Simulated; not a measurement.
**Single-point calculation of C4H4CuF3N2**

The run: single-point calculation of C4H4CuF3N2. Method and program: RKS PBE0-D4/def2-TZVP.

The geometry comes from this level: PBE-D4/def2-SVP.

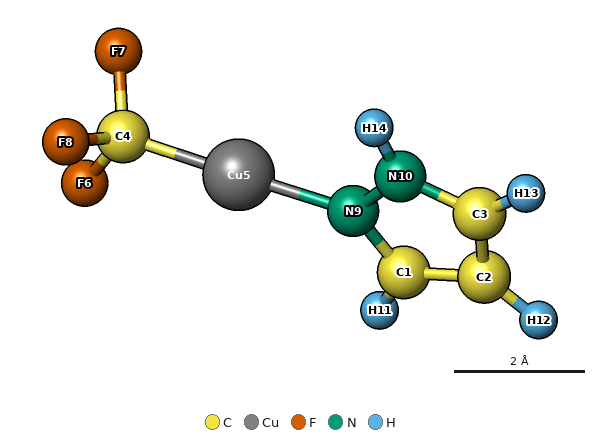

The structure (ball-and-stick view, seen at a tilt; atoms are numbered from 1 in the order of the input). Sticks mark near contacts.

### Input file
```yaml
crystal:
  periodic: [false, false, false]
  atoms:
    - {symbol: C, position_ang: [-0.952006, -0.576687, 1.309892]}
    - {symbol: C, position_ang: [-0.552204, -0.340477, 2.642890]}
    - {symbol: C, position_ang: [0.639148, 0.376431, 2.540081]}
    - {symbol: C, position_ang: [-0.008502, 0.005430, -3.392021]}
    - {symbol: Cu, position_ang: [-0.053780, -0.028161, -1.462403]}
    - {symbol: F, position_ang: [-1.110992, -0.575512, -3.980673]}
    - {symbol: F, position_ang: [1.071514, -0.655430, -3.937480]}
    - {symbol: F, position_ang: [0.048999, 1.274871, -3.927178]}
    - {symbol: N, position_ang: [-0.065660, -0.041032, 0.447329]}
    - {symbol: N, position_ang: [0.887810, 0.530024, 1.213724]}
    - {symbol: H, position_ang: [-1.831908, -1.104630, 0.925477]}
    - {symbol: H, position_ang: [-1.061314, -0.649547, 3.560599]}
    - {symbol: H, position_ang: [1.316863, 0.781703, 3.298957]}
    - {symbol: H, position_ang: [1.672013, 1.003048, 0.760806]}
basis:
  gaussian: {orbitals: def2-TZVP, initial_orbitals: start.molden}
hamiltonian: {xc: pbe0, dispersion: d4}
scf: {omitted_lower_state_checks: [starts]}
output: {orbitals: {seedname: orbitals}}
```

Hardware: 4 threads of Arm Neoverse V2, 23 GiB of memory available, shared host.

Launched with:
```bash
dft run in.yaml --threads 4 --pin off --events-out ev --progress --plain --max-ram 4787MiB
```

### Output
```
Functional definition: PBE0
  name "PBE0"
  cite "Adamo & Barone, J. Chem. Phys. 110, 6158 (1999) doi:10.1063/1.478522"
  cite "Perdew, Burke & Ernzerhof, Phys. Rev. Lett. 77, 3865 (1996) doi:10.1103/PhysRevLett.77.3865"
  parent pbe
  parameter a = 0.25
  parameter kappa = 0.804
  parameter beta = 0.06672455060314922
  exchange = (1 - a)*pbe_x(kappa = kappa, mu = beta*pi^2/3) + a*exact_x
  correlation = pbe_c(beta = beta)
these checks for a lower state are left out or cut short: starts
2216 factors; their error is unknown
mean field evaluation 1: about -59959.8882 eV, gradient 2.6e2 eV
mean field evaluation 2: about -59968.1470 eV, gradient 9.2e0 eV
mean field evaluation 4: about -59968.4742 eV, gradient 7.9e-3 eV
mean field evaluation 8: about -59968.5517 eV, gradient 1.1e-5 eV
mean field -59968.55171379 eV, -2203.8036273375 hartree, gradient 1.1e-5 eV, S^2 0.000000; 0 other end points of the search recorded, 0 dependent functions left out
reference -59968.55175927 eV, -2203.8036290090 hartree; 49, 49 occupied and 299, 299 virtual orbitals, 2216 factors
Total energy: -59968.85774330 eV, -2203.8148737146 hartree
Checks for a lower state left out: starts
```

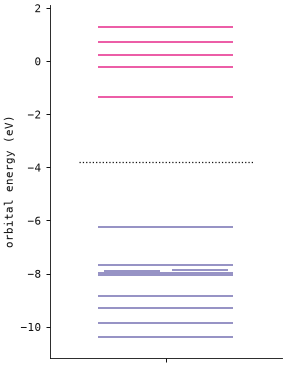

Orbital energies near the frontier; the dotted line parts filled from empty levels, and levels within 0.02 eV of each other stand side by side. Highest filled −6.26 eV, lowest empty −1.34 eV, 4.92 eV apart.

### Key numbers

- outcome: converged
- total energy: −59968.8577 eV
- mean-field energy: −59968.5518 eV
- dispersion energy: −0.3060 eV
- SCF solution under orbital rotations: stable
- HOMO: −6.26 eV
- LUMO: −1.34 eV
- wall time: 10 s (CPU time 38 s)
- peak memory: 1.3 GiB
